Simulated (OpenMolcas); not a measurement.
# Re⁵⁺ among point charges: CASSCF and CASPT2 levels and susceptibility

How does a field of 6 point charges split the states of Re⁵⁺, and what χT follows?

The numbers are computed with OpenMolcas 26.06 (state-averaged CASSCF and CASPT2, spin-orbit coupling by RASSI with atomic mean-field integrals), except any that are marked as measured or tabulated.

## 1. The atom as given

```
Species                           : Re⁵⁺ (rhenium, Z = 75, 70 electrons)
Basis                             : ANO-RCC-VDZP [7s6p4d2f1g], 68 functions
Scalar Hamiltonian                : DKH2, point nucleus
Inactive shells                   : 1s 2s 2p 3s 3p 3d 4s 4p 4d 4f 5s 5p
Active space                      : 2 electrons in 5 orbitals (5d)
Some configurations of this space : 5d²
Orbitals                          : optimised for each spin and parity, averaged over all roots
```

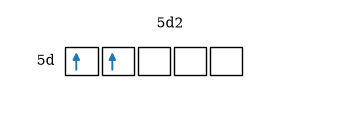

Occupation of the outer shells (arrows by Hund's rule).

The ion sits among 6 point charges of -1.7 e arranged as an octahedron (Oh), 1.86 Å from the ion.

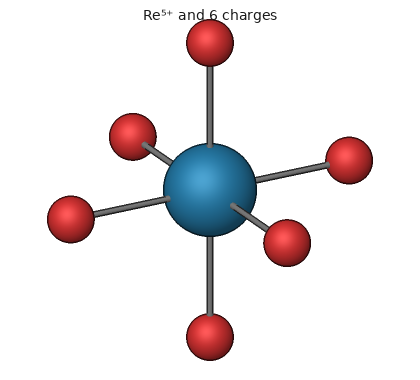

The ion and the point charges (red).

Each step is its own input file, run in one work folder so that later steps find the files of earlier ones. Labels, J, g values, rates, χT and fits are worked out afterwards by a script from the matrices that RASSI stores. The input lists half of the charges; inversion (Group=XYZ) makes the rest.

## 2. GATEWAY and SEWARD: basis and integrals

a.inp

```
&GATEWAY
Coord
1

Re 0.0 0.0 0.0
Basis=ANO-RCC-VDZP
Group=XYZ
NoMove
AngMom=0.0 0.0 0.0
AMFI
XField
3 Angstrom 0
1.860000 0.000000 0.000000 -1.700000
0.000000 1.860000 0.000000 -1.700000
0.000000 0.000000 1.860000 -1.700000
&SEWARD
```

Standard output:

```text
Basis set label: RE.ANO-RCC...7S6P4D2F1G.

      Electronic valence basis set:
      ------------------
      Associated Effective Charge  75.000000 au
      Associated Actual Charge     75.000000 au
      Nuclear Model: Point charge

      Shell  nPrim  nBasis  Cartesian Spherical Contaminant
         s      24       7        X
         p      21       6        X
         d      15       4                 X
         f      11       2                 X
         g       4       1                 X
                  Relativistic Douglas-Kroll-Hess integrals:
                    - DKH order of Hamiltonian: 2
                    - DKH order of Properties : 0
                  Atomic mean-field integrals
```

## 3. Reference wave functions, triplets of even parity, 10 roots

a.inp

```
&RASSCF
FileOrb=start.orb
Symmetry=1
Spin=3
nActEl=2 0 0
Inactive=15 19
Ras2=5 0
CIRoot=10 10 1
SDav=10
CIMx=300
Iter=120 100
PrWF=0.3
OrbListing=Nothing
MaxOrb=0
>>> COPY $Project.JobIph JOB001
```

start.orb holds the contracted functions of the basis, ordered by shell, or the orbitals of the step before.

Standard output, shortened:

```text
[...]
      Number of active orbitals                  5
[...]
      Spin quantum number                      1.0
[...]
      Active orbitals                            5   0
[...]
      Number of CSFs                            10
      Number of root(s) required                10
[...]
      Convergence after  8 iterations
[...]
      Natural orbitals and occupation numbers for root  1
      sym 1:   0.953520  -0.000000   0.046480   0.953520   0.046480
      Natural orbitals and occupation numbers for root  2
      sym 1:   0.962311   0.962311   0.037689   0.037689  -0.000000
      Natural orbitals and occupation numbers for root  3
      sym 1:   0.039436   0.960564   0.000000   0.960564   0.039436
::    RASSCF root number  1 Total energy: -16685.97242446
::    RASSCF root number  2 Total energy: -16685.97242446
::    RASSCF root number  3 Total energy: -16685.97242446
[...]
::    RASSCF root number  7 Total energy: -16685.86471965
::    RASSCF root number  8 Total energy: -16685.86471965
::    RASSCF root number  9 Total energy: -16685.86471965
::    RASSCF root number 10 Total energy: -16685.85461737
```

## 4. CASSCF: singlets of even parity, 15 roots

a.inp

```
&RASSCF
FileOrb=start.orb
Symmetry=1
Spin=1
nActEl=2 0 0
Inactive=15 19
Ras2=5 0
CIRoot=15 15 1
SDav=15
CIMx=300
Iter=120 100
PrWF=0.3
OrbListing=Nothing
MaxOrb=0
>>> COPY $Project.JobIph JOB002
```

Standard output, shortened:

```text
[...]
      Number of active orbitals                  5
[...]
      Spin quantum number                      0.0
[...]
      Active orbitals                            5   0
[...]
      Number of CSFs                            15
      Number of root(s) required                15
[...]
      Convergence after  7 iterations
[...]
      Natural orbitals and occupation numbers for root  1
      sym 1:   0.953696   0.959527   0.044031   0.042746   0.000000
      Natural orbitals and occupation numbers for root  2
      sym 1:   0.958268   0.966190   0.038587   0.000000   0.036954
      Natural orbitals and occupation numbers for root  3
      sym 1:   0.047000   0.920808   1.002022   0.000003   0.030167
::    RASSCF root number  1 Total energy: -16685.91589427
::    RASSCF root number  2 Total energy: -16685.91589427
::    RASSCF root number  3 Total energy: -16685.91589427
[...]
::    RASSCF root number 12 Total energy: -16685.83812782
::    RASSCF root number 13 Total energy: -16685.78781879
::    RASSCF root number 14 Total energy: -16685.78781879
::    RASSCF root number 15 Total energy: -16685.69892532
```

## 5. State interaction with spin-orbit coupling

a.inp

```
&RASSI
NrOfJobIphs=2 10 15
1 2 3 4 5 6 7 8 9 10
1 2 3 4 5 6 7 8 9 10 11 12 13 14 15
IphNames
JOB001
JOB002
EJob
SpinOrbit
DIPRint=1.0
SOCoupling=1000.0
Subsets=2
Property=9
'ANGMOM' 1 'ANGMOM' 2 'ANGMOM' 3 'MLTPL  1' 1 'MLTPL  1' 2 'MLTPL  1' 3
'AMFI' 1 'AMFI' 2 'AMFI' 3
SOProperty=3
'ANGMOM' 1 'ANGMOM' 2 'ANGMOM' 3
```

Standard output:

```text
SPIN-FREE ENERGIES:
  (Shifted by EMIN (a.u.) =     -16685.9724244562)

 SF State       Relative EMIN(au)   Rel lowest level(eV)    D:o, cm**(-1)      L_eff

     1             0.0000000000        0.0000000000              0.0000         2.9
     2             0.0000000000        0.0000000000              0.0000         2.9
     3             0.0000000000        0.0000000000              0.0000         2.9
     4             0.0554329894        1.5084084855          12166.1349         3.0
     5             0.0554329894        1.5084084855          12166.1349         3.0
     6             0.0554329894        1.5084084855          12166.1349         3.0
    11             0.0565301892        1.5382648120          12406.9424         2.9
    12             0.0565301892        1.5382648120          12406.9424         2.9
    13             0.0565301892        1.5382648120          12406.9424         2.9
    14             0.0578078893        1.5730328050          12687.3652         3.1
    15             0.0578078893        1.5730328050          12687.3652         3.1
     8             0.1077048060        2.9307970754          23638.4726         1.2
     9             0.1077048060        2.9307970754          23638.4726         1.2
     7             0.1077048060        2.9307970754          23638.4726         1.2
    16             0.1145034683        3.1157981026          25130.6065         3.5
    10             0.1178070881        3.2056941778          25855.6672         3.0
    17             0.1216777795        3.3110210568          26705.1858         3.4
    18             0.1216777795        3.3110210568          26705.1858         3.4
    19             0.1216777795        3.3110210568          26705.1858         3.4
    20             0.1342966385        3.6543977008          29474.7052         4.0
    21             0.1342966385        3.6543977008          29474.7052         4.0
    22             0.1342966385        3.6543977008          29474.7052         4.0
    23             0.1846056676        5.0233761251          40516.2609         3.2
    24             0.1846056676        5.0233761251          40516.2609         3.2
    25             0.2734991383        7.4422906898          60026.1226         1.6
     Dipole printing threshold changed to   1.00000000E+00
Eigenvalues of complex Hamiltonian:
   -----------------------------------
  (Shifted by EMIN (a.u.) =     -16685.9724244562)

 SO State       Relative EMIN(au)   Rel lowest level(eV)    D:o, cm**(-1)     J-value

     1            -0.0327642810        0.0000000002              0.0000         1.7
     2            -0.0327642810        0.0000000000              0.0000         1.8
     3            -0.0276534664        0.1390723503           1121.6942         2.0
     4            -0.0276534664        0.1390723505           1121.6942         2.0
     5            -0.0276534664        0.1390723504           1121.6942         1.6
     6             0.0054073000        1.0387016354           8377.6937         2.5
     7             0.0054073000        1.0387016351           8377.6937         2.5
     8             0.0054073000        1.0387016353           8377.6937         2.5
     9             0.0176797526        1.3726520831          11071.1857         2.7
    10             0.0313085812        1.7435114015          14062.3678         2.4
    11             0.0313085812        1.7435114019          14062.3678         2.5
    12             0.0313085812        1.7435114019          14062.3678         2.4
    13             0.0457959290        2.1377322182          17241.9731         2.4
    14             0.0523315711        2.3155761007          18676.3808         2.2
    15             0.0523315711        2.3155761007          18676.3808         2.3
    16             0.0627922255        2.6002250060          20972.2290         3.2
    17             0.0627922255        2.6002250061          20972.2290         2.1
    18             0.0627922255        2.6002250060          20972.2290         3.2
    19             0.0674407733        2.7267184354          21992.4673         3.2
    20             0.0674407733        2.7267184356          21992.4673         2.7
    21             0.0680227317        2.7425543298          22120.1924         2.2
    22             0.0680227316        2.7425543294          22120.1924         1.9
    23             0.0680227316        2.7425543295          22120.1924         2.1
    24             0.0795658229        3.0566578432          24653.6081         1.5
    25             0.0994170662        3.5968376925          29010.4524         1.3
    26             0.0994170662        3.5968376927          29010.4524         1.3
    27             0.0994170662        3.5968376925          29010.4524         1.1
    28             0.1007789107        3.6338953698          29309.3428         2.7
    29             0.1007789107        3.6338953699          29309.3428         2.7
    30             0.1007789107        3.6338953700          29309.3428         2.6
    31             0.1236825955        4.2571363826          34336.1205         2.1
    32             0.1236825955        4.2571363822          34336.1205         2.2
    33             0.1239805358        4.2652437507          34401.5109         2.7
    34             0.1286558193        4.3924646981          35427.6170         2.2
    35             0.1286558193        4.3924646976          35427.6170         2.3
    36             0.1286558193        4.3924646980          35427.6170         2.2
    37             0.1394549025        4.6863227218          37797.7418         3.7
    38             0.1394549025        4.6863227217          37797.7418         2.1
    39             0.1394549025        4.6863227217          37797.7418         3.4
    40             0.1484032153        4.9298187172          39761.6695         2.5
    41             0.1484032153        4.9298187172          39761.6695         2.7
Weights of the five most important spin-orbit-free states for each spin-orbit state.

 SO State  Total energy (au)           Spin-free states, spin, and weights
 -------------------------------------------------------------------------------------------------------
    1        -0.032764       2 1.0  0.4886    3 1.0  0.2528    4 1.0  0.0616    1 1.0  0.0606   14 0.0  0.0545
    2        -0.032764       1 1.0  0.4741    3 1.0  0.2819    6 1.0  0.0734   15 0.0  0.0545    2 1.0  0.0461
    3        -0.027653       1 1.0  0.3949    3 1.0  0.3099    2 1.0  0.0866   12 0.0  0.0651    4 1.0  0.0550
    4        -0.027653       2 1.0  0.3933    3 1.0  0.3929   11 0.0  0.0670    6 1.0  0.0566    5 1.0  0.0380
    5        -0.027653       1 1.0  0.3914    2 1.0  0.3115    3 1.0  0.0885   13 0.0  0.0651    6 1.0  0.0413
    6         0.005407       1 1.0  0.4443    3 1.0  0.4002    2 1.0  0.0508    4 1.0  0.0467    5 1.0  0.0402
    7         0.005407       3 1.0  0.4467    2 1.0  0.4432    6 1.0  0.0464    5 1.0  0.0286    4 1.0  0.0205
    8         0.005407       1 1.0  0.4456    2 1.0  0.4013    3 1.0  0.0484    6 1.0  0.0405    4 1.0  0.0283
    9         0.017680       3 1.0  0.2914    1 1.0  0.2914    2 1.0  0.2914   16 0.0  0.0631    8 1.0  0.0201
   10         0.031309      11 0.0  0.3126    6 1.0  0.2058    5 1.0  0.1291    3 1.0  0.0948    2 1.0  0.0938
   11         0.031309      13 0.0  0.3087    5 1.0  0.1704    4 1.0  0.1581    1 1.0  0.0937    6 1.0  0.0926
   12         0.031309      12 0.0  0.3090    4 1.0  0.1768    6 1.0  0.1227    5 1.0  0.1216    1 1.0  0.0948
```

These steps: 7.7 s of run time, 1 thread, shared host.

States without spin-orbit coupling:

| state | degeneracy | E (cm-1) | free-ion L (%) |
| --- | --- | --- | --- |
| 3T1 | 3 | 0 | F (94) |
| 3T2 | 3 | 12166 | F (100) |
| 1T2 | 3 | 12407 | D (64) |
| 1E | 2 | 12687 | D (53) |
| 3T1 | 3 | 23638 | P (94) |
| 1A1 | 1 | 25131 | G (79) |
| 3A2 | 1 | 25856 | F (100) |
| 1T2 | 3 | 26705 | G (64) |
| 1T1 | 3 | 29475 | G (100) |
| 1E | 2 | 40516 | G (53) |
| 1A1 | 1 | 60026 | S (79) |

With spin-orbit coupling:

| E (cm-1) | Degeneracy | Label | 2S+1 |
| --- | --- | --- | --- |
| 0.0 | 2 | E | 3 |
| 1122 | 3 | T2 | 3 |
| 8378 | 3 | T1 | 3 |
| 11071 | 1 | A1 | 3 |
| 14062 | 3 | T2 | 3 |
| 17242 | 1 | A2 | 3 |
| 18676 | 2 | E | 1 |
| 20972 | 3 | T1 | 3 |
| 21992 | 2 | E | 3 |
| 22120 | 3 | T2 | 1 |
| 24654 | 1 | A1 | 3 |
| 29010 | 3 | T1 | 3 |
| 29309 | 3 | T2 | 1 |
| 34336 | 2 | E | 3 |
| 34402 | 1 | A1 | 1 |
| 35428 | 3 | T2 | 3 |
| 37798 | 3 | T1 | 1 |
| 39762 | 3 | T2 | 3 |
| 49958 | 2 | E | 1 |
| 69548 | 1 | A1 | 1 |

Powder χT (cm³ K/mol): 0.00 at 2 K, 0.00 at 5 K, 0.00 at 10 K, 0.00 at 20 K, 0.01 at 50 K, 0.01 at 100 K, 0.02 at 150 K, 0.03 at 200 K, 0.04 at 250 K, 0.05 at 300 K.

A ligand-field fit to the states below 45000 cm-1 gives 10Dq = 13869 cm-1, B = 851 cm-1 and C = 3485 cm-1 (C/B = 4.10), with a deviation of 140 cm-1.

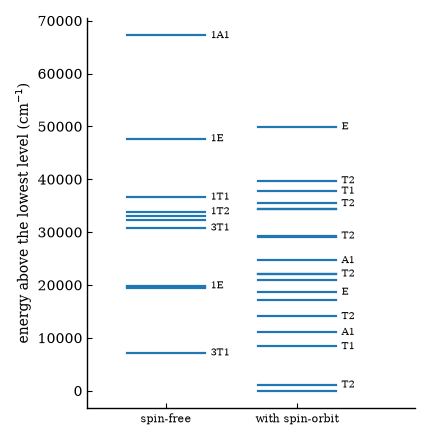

The states in the field without (left) and with (right) spin-orbit coupling.

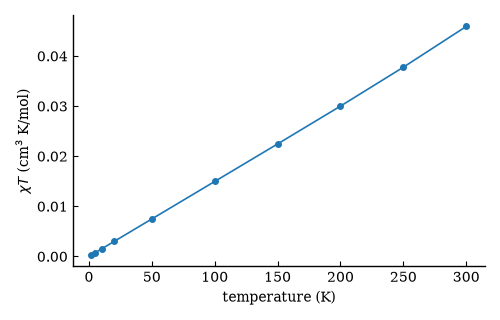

χT against temperature.

Orbitals of the lowest block (energies include the constant potential of the surroundings):

```csv
shell,space,energy (hartree),mean occupation,⟨r²⟩ (bohr²)
1s,inactive,-2642.2447,2.000,0.000416
2s,inactive,-463.1542,2.000,0.00679
2p,inactive,-405.8022,6.000,0.00563
3s,inactive,-109.0595,2.000,0.0443
3p,inactive,-91.7329,6.000,0.0450
3d,inactive,-71.2281,10.000,0.0377
4s,inactive,-23.4682,2.000,0.220
4p,inactive,-17.6513,6.000,0.248
4d,inactive,-10.0403,10.000,0.290
4f,inactive,-1.5686,14.000,0.401
5s,inactive,-3.0033,2.000,1.21
5p,inactive,-1.3656,6.000,1.57
5d,RAS2,,2.000,2.79
```

[end of part 1 of 2]

Run times: of two timed runs behind this, the shorter took 4.9 s of wall time and the longer 7.7 s, on one thread (processor not recorded).
